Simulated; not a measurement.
**Single-point calculation of LuNiGe (part 1 of 2)**

LuNiGe (Pnma, 24 atoms in the cell), computed with DFT PBE, scalar-relativistic, plane waves, PAW, no spin polarisation.

The structure derives from a Materials Project entry. It belongs to a series of runs on one base structure; here: all 8 sites taken by Lu. Figures and captions count atoms from 1; the log counts them from 0 in places.

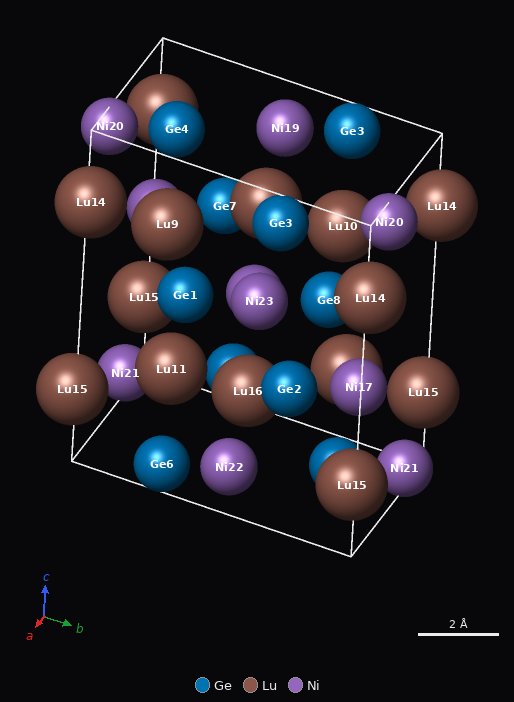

Fig. 1: The structure (spheres-only view of the cell of the calculation, seen slightly off an axis; atoms are numbered from 1 in the order of the input). An atom can appear more than once, as a periodic image.

## Input
```yaml
crystal:
  lattice:
    - [6.7651231648, 4.1826418961, 0.0]
    - [-6.7651231648, 4.1826418961, 0.0]
    - [0.0, -4.1826418961, 7.2119646657]
  atoms:
    - { symbol: Ge, position: [0.4287717685, 0.2309441879, 0.4097159564] }
    - { symbol: Ge, position: [0.9287717685, 0.7309441879, 0.4097159564] }
    - { symbol: Ge, position: [0.9809441879, 0.6787717685, 0.9097159564] }
    - { symbol: Ge, position: [0.4809441879, 0.1787717685, 0.9097159564] }
    - { symbol: Ge, position: [0.5190558121, 0.8212282315, 0.0902840436] }
    - { symbol: Ge, position: [0.0190558121, 0.3212282315, 0.0902840436] }
    - { symbol: Ge, position: [0.0712282315, 0.2690558121, 0.5902840436] }
    - { symbol: Ge, position: [0.5712282315, 0.7690558121, 0.5902840436] }
    - { symbol: Lu, position: [0.7310867703, 0.2239416279, 0.7050283982] }
    - { symbol: Lu, position: [0.2310867703, 0.7239416279, 0.7050283982] }
    - { symbol: Lu, position: [0.7689132297, 0.2760583721, 0.2949716018] }
    - { symbol: Lu, position: [0.2689132297, 0.7760583721, 0.2949716018] }
    - { symbol: Lu, position: [0.5260583721, 0.5189132297, 0.7949716018] }
    - { symbol: Lu, position: [0.0260583721, 0.0189132297, 0.7949716018] }
    - { symbol: Lu, position: [0.9739416279, 0.9810867703, 0.2050283982] }
    - { symbol: Lu, position: [0.4739416279, 0.4810867703, 0.2050283982] }
    - { symbol: Ni, position: [0.7388764328, 0.9304318238, 0.4193082566] }
    - { symbol: Ni, position: [0.2388764328, 0.4304318238, 0.4193082566] }
    - { symbol: Ni, position: [0.1804318238, 0.4888764328, 0.9193082566] }
    - { symbol: Ni, position: [0.6804318238, 0.9888764328, 0.9193082566] }
    - { symbol: Ni, position: [0.3195681762, 0.0111235672, 0.0806917434] }
    - { symbol: Ni, position: [0.8195681762, 0.5111235672, 0.0806917434] }
    - { symbol: Ni, position: [0.7611235672, 0.5695681762, 0.5806917434] }
    - { symbol: Ni, position: [0.2611235672, 0.0695681762, 0.5806917434] }
basis:
  ecutwfc: 420
kpoints:
  mp_grid: { grid: [4, 4, 4] }
hamiltonian:
  xc: pbe
scf:
  occupations: { method: gaussian, width: 0.05 }
output:
  forces: true
  stress: true
  eigenvalues: true
```

Hardware: 8 threads of Arm Neoverse V1, 24 GiB of memory available, shared host.

Run as:
```bash
dft run input.yaml --threads 8 --pin off --max-ram 14336MiB --backend cpu --events-out ev --progress --plain --runs-dir out
```

## What the program printed
```
Engine: dft, aarch64-unknown-linux-gnu
Pseudopotentials: kind: paw
Pseudopotential: Ge, paw, valence charge 14, recommended cutoff 420 eV (normal), Ge.paw
Pseudopotential: Lu, paw, valence charge 25, recommended cutoff 420 eV (normal), Lu.paw
Pseudopotential: Ni, paw, valence charge 18, recommended cutoff 420 eV (normal), Ni.paw
Functional definition: PBE
  parameter kappa = 0.804
  parameter beta = 0.06672455060314922
  exchange = pbe_x(kappa = kappa, mu = beta*pi^2/3)
  correlation = pbe_c(beta = beta)
Crystal: 24 atoms, lattice volume = 408.141 Å³
Basis set: ecut = 420 eV, 7983 PW (Γ), exchange–correlation on 108×108×120 points (8 copies of the dense FFT grid, shifted against one another)
Bands: 274, of which v1, the nominal top of the filled ones, is band 228 counted from 1 (227 counted from 0)
Symmetry: 16 space group operations
Space group: Pnma (ITA 62), of the structure as read, at distance tolerance 7.4e-5 Å
k-points: 18 of 64
Non-local potential: Ge, projectors of the file, l = 0: 2, l = 1: 2, l = 2: 3, l = 3: 1
Non-local potential: Lu, projectors of the file, l = 0: 3, l = 1: 2, l = 2: 2, l = 3: 3
Non-local potential: Ni, projectors of the file, l = 0: 3, l = 1: 2, l = 2: 3, l = 3: 1
PAW form: soft (Blöchl's): semilocal exchange-correlation on the pseudo side does not see the compensation charge
PAW one-centre angular grid: Ge, 590 points (default); XC on 64 Gauss nodes
PAW one-centre angular grid: Lu, 590 points (default); XC on 64 Gauss nodes
PAW one-centre angular grid: Ni, 590 points (default); XC on 64 Gauss nodes
Initial density: superposition of atomic densities (neutral atoms: chi_scale 0, normalization atom), corrected by the library's trained network
Initial wavefunctions: pseudopotential atomic-orbital guess
Functional: x = pbe(κ = 0.804, μ = 0.2195149727645171), c = pbe(β = 0.06672455060314922)
SCF iter   1: F=—  HF=-198955.946056 eV  |F-HF|=—  |Δ(HF+E_count)|=         —  Δρ=3.73e-3  dr2=3.38e-2  ethr=1.77e-3  ⟨swp⟩=5.1  Hψ=21123  notcnv=0  defer=93
preconditioner: auto → Kerker (q_TF=auto, 2.779 Å⁻¹)  [metal: Δε(μ)=0.020 eV  Ē_g=14.616 eV  σ=0.050 eV  W_gap=0.21  n_scr=160 (ndim 8)  ℏωp=35.6 eV  f_vac=0.000  D(μ)=12.09/eV (n_scr^D=74)]
SCF iter   2: F=—  HF=-198955.932626 eV  |F-HF|=—  |Δ(HF+E_count)|=   1.34e-2  Δρ=1.66e-3  dr2=9.26e-3  ethr=7.41e-6  ⟨swp⟩=3.2  Hψ=10994  notcnv=0  defer=601
SCF iter   3: F=—  HF=-198955.932458 eV  |F-HF|=—  |Δ(HF+E_count)|=   1.68e-4  Δρ=6.50e-4  dr2=2.19e-3  ethr=2.03e-6  ⟨swp⟩=2.1  Hψ=7873  notcnv=0  defer=601
SCF iter   4: F=—  HF=-198955.931138 eV  |F-HF|=—  |Δ(HF+E_count)|=   1.32e-3  Δρ=3.40e-4  dr2=6.47e-4  ethr=4.81e-7  ⟨swp⟩=3.0  Hψ=10543  notcnv=0  defer=601
SCF iter   5: F=—  HF=-198955.930973 eV  |F-HF|=—  |Δ(HF+E_count)|=   1.65e-4  Δρ=9.18e-5  dr2=5.22e-5  ethr=1.42e-7  ⟨swp⟩=2.0  Hψ=7369  notcnv=0  defer=601
SCF iter   6: F=—  HF=-198955.930755 eV  |F-HF|=—  |Δ(HF+E_count)|=   2.18e-4  Δρ=4.00e-5  dr2=6.81e-6  ethr=1.15e-8  ⟨swp⟩=2.2  Hψ=8675  notcnv=0  defer=601
SCF iter   7: F=—  HF=-198955.930754 eV  |F-HF|=—  |Δ(HF+E_count)|=   7.48e-7  Δρ=2.03e-5  dr2=1.29e-6  ethr=1.49e-9  ⟨swp⟩=2.2  Hψ=8254  notcnv=0  defer=601
SCF iter   8: F=—  HF=-198955.930754 eV  |F-HF|=—  |Δ(HF+E_count)|=   9.24e-8  Δρ=5.57e-6  dr2=1.30e-7  ethr=2.82e-10  ⟨swp⟩=2.3  Hψ=8637  notcnv=0  defer=601
SCF iter   9: F=-198955.930754 eV  HF=-198955.930754 eV  |F-HF|=5.40e-8  |Δ(HF+E_count)|=   4.23e-8  Δρ=2.86e-6  dr2=2.94e-8  ethr=2.19e-11  ⟨swp⟩=12.8  Hψ=33911  notcnv=0
SCF 1 converged in 9 iterations: F = -198955.930754 eV  dr2 = 2.94e-8
  greatest PAW one-centre occupation: 1.001 electrons in one spin orbital (limit 2), on the Ni atom at site 23 (counted from 0), in its partial waves of l = 1
```

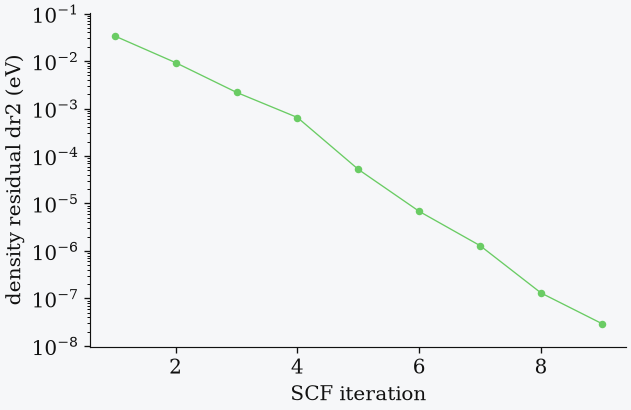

Fig. 2: Convergence of the self-consistent field: density residual dr2 against the SCF iteration. The residual falls at every step.

```
SCF converged after 9 iterations
Free energy (F): -198955.930754 eV
Harris-Foulkes:  -198955.930754 eV  (|F-HF|=5.40e-8)
Internal energy: -198955.915136 eV  (E = F + TS)
E sigma→0 (E₀):  -198955.922945 eV
Entropy (-TS):   -0.015618 eV (-0.651 meV/atom)
Fermi energy:    15.901967 eV
--- Per-component energies (eV) ---
  E_band       = -2463.775944
  E_kinetic    = 6540.065644
  E_local      = -96270.618802  (includes V_loc(G=0)·N_el)
  E_nonlocal   = 13047.773676
  E_hartree    = 40813.368756
  E_xc         = -3047.124235
  E_vxc        = -3483.645797  (∫ρ·V_xc dr)
  E_paw        = -88209.540090  (= ΣΔE_a)
  E_vpaw       = -3924.102898  (= ΣTr[D̂ρ^β])
  E_aug_tail   = 0.007292  (compensation charges beyond the density's cutoff)
  E_ewald      = -71829.847378
  E_smearing   = -0.015618  (= −TS)
  E_closure    = 0.000000  (closes the sum)
  Σ components = -198955.930754   (vs F -198955.930754, Δ=0.00e0)
--- Forces (eV/Å), atoms counted from 1 ---
  atom   1  Ge     0.00357719    -0.00000000    -0.01223208
  atom   2  Ge     0.00357719    -0.00000000    -0.01223208
  atom   3  Ge    -0.00357719     0.00000000    -0.01223208
  atom   4  Ge    -0.00357719     0.00000000    -0.01223208
  atom   5  Ge     0.00357719     0.00000000     0.01223208
  atom   6  Ge     0.00357719     0.00000000     0.01223208
  atom   7  Ge    -0.00357719    -0.00000000     0.01223208
  atom   8  Ge    -0.00357719    -0.00000000     0.01223208
  atom   9  Lu    -0.00589701     0.00000000    -0.00559882
  atom  10  Lu    -0.00589701    -0.00000000    -0.00559882
  atom  11  Lu     0.00589701    -0.00000000     0.00559882
  atom  12  Lu     0.00589701     0.00000000     0.00559882
  atom  13  Lu    -0.00589701    -0.00000000     0.00559882
  atom  14  Lu    -0.00589701     0.00000000     0.00559882
  atom  15  Lu     0.00589701    -0.00000000    -0.00559882
  atom  16  Lu     0.00589701     0.00000000    -0.00559882
  atom  17  Ni    -0.00146442    -0.00000000    -0.01805742
  atom  18  Ni    -0.00146442    -0.00000000    -0.01805742
  atom  19  Ni     0.00146442    -0.00000000    -0.01805742
  atom  20  Ni     0.00146442    -0.00000000    -0.01805742
  atom  21  Ni    -0.00146442     0.00000000     0.01805742
  atom  22  Ni    -0.00146442     0.00000000     0.01805742
  atom  23  Ni     0.00146442     0.00000000     0.01805742
  atom  24  Ni     0.00146442     0.00000000     0.01805742
  max |Σ_I F_I| component: 2.75e-17 eV/Å
--- Stress (GPa, compression-positive) ---
       -0.055910      -0.000000       0.000000
        0.000000      -0.043533       0.000000
        0.000000       0.000000       0.044051
  P = ⅓ Tr σ = -0.0185 GPa (-0.185 kbar)
--- Band table (eV; the first three rows and the last of 18) ---
  k-point 0: bands = ["-87.1579", "-87.1579", "-87.1579", "-87.1579", "-87.1579", "-87.1579", "-87.1579", "-87.1579", "-47.6227", "-47.6226", ... 64 levels left out ..., "-8.0678", "-8.0648", "-8.0648", "-8.0648", "-8.0648", "-8.0614", "-8.0613", "-8.0588", "-8.0588", "-8.0585", "-8.0585", "-8.0585", "-8.0585", "-8.0505", "-8.0411", "-8.0411", "-8.0411", "-8.0411", "-8.0405", "-8.0403", "-8.0389", "-8.0380", "-8.0369", "-8.0359", "-8.0331", "-8.0331", "-8.0331", "-8.0331", "-8.0324",
      "-8.0312", "5.1397", "6.9710", "7.2084", "7.2084", "7.2084", "7.2084", "7.2388", "7.3877", "10.4945", "10.7174", "10.7174", "10.7174", "10.7174", "10.8409", "11.1782", "11.1928", "11.2016", "11.2020", "11.2055", "11.2078", "11.2078", "11.2078", "11.2078", "11.2079", "11.2126", "11.2215", "11.2228", "11.2245", "11.2245", "11.2245", "11.2245", "11.2254", "11.2262", "11.2275", "11.2301", "11.2311", "11.2322", "11.2322", "11.2322",
      "11.2322", "11.2348", "11.2369", "11.2411", "11.2426", "11.2426", "11.2426", "11.2426", "11.2463", "11.2503", "11.2504", "11.2519", "11.2541", "11.2542", "11.2542", "11.2542", "11.2542", "11.2567", "11.2567", "11.2567", "11.2567", "11.2577", "11.2646", "11.2689", "11.2698", "11.2740", "11.2801", "11.2801", "11.2801", "11.2801", "11.2946", "12.2080", "12.3323", "12.3976", "12.4565", "13.0906", "13.0906", "13.0906", "13.0906", "13.1145",
      "13.1430", "13.1488", "13.2844", "13.3067", "13.4648", "13.5021", "13.5021", "13.5021", "13.5021", "13.7855", "13.8379", "13.8661", "13.9577", "13.9577", "13.9577", "13.9577", "13.9840", "14.0415", "14.0684", "14.0684", "14.0684", "14.0684", "14.1114", "14.1817", "14.2467", "14.2496", "14.2496", "14.2496", "14.2496", "14.3311", "14.3340", "14.4140", "14.8211", "14.8211", "14.8211", "14.8211", "14.8514", "14.9753", "15.0965", "15.1361",
      "15.3602", "15.8266", "15.8367", "15.8367", "15.8367", "15.8367", "16.4474", "16.7226", "16.9169", "16.9169", "16.9169", "16.9169", "17.4748", "17.6902", "17.9394", "17.9559", "18.1640", "18.4322", "18.4721", "18.6703", "18.7355", "19.0695", "19.0695", "19.0695", "19.0695", "19.0854", "19.1791", "19.2197", "19.2313", "19.7734", "19.7734", "19.7734", "19.7734", "19.7803", "20.1315", "20.4636", "20.4636", "20.4636", "20.4636", "20.5986",
      "20.6547", "20.9806", "21.3052", "21.5141", "21.7455", "21.7687", "21.7687", "21.7687", "21.7687", "22.1995", "22.3583"]
```

Cost: the PBE single point behind this (24 atoms in its input) took 33 s of wall time on 8 threads of Arm Neoverse V1. The machine was shared, and the program was a development build.
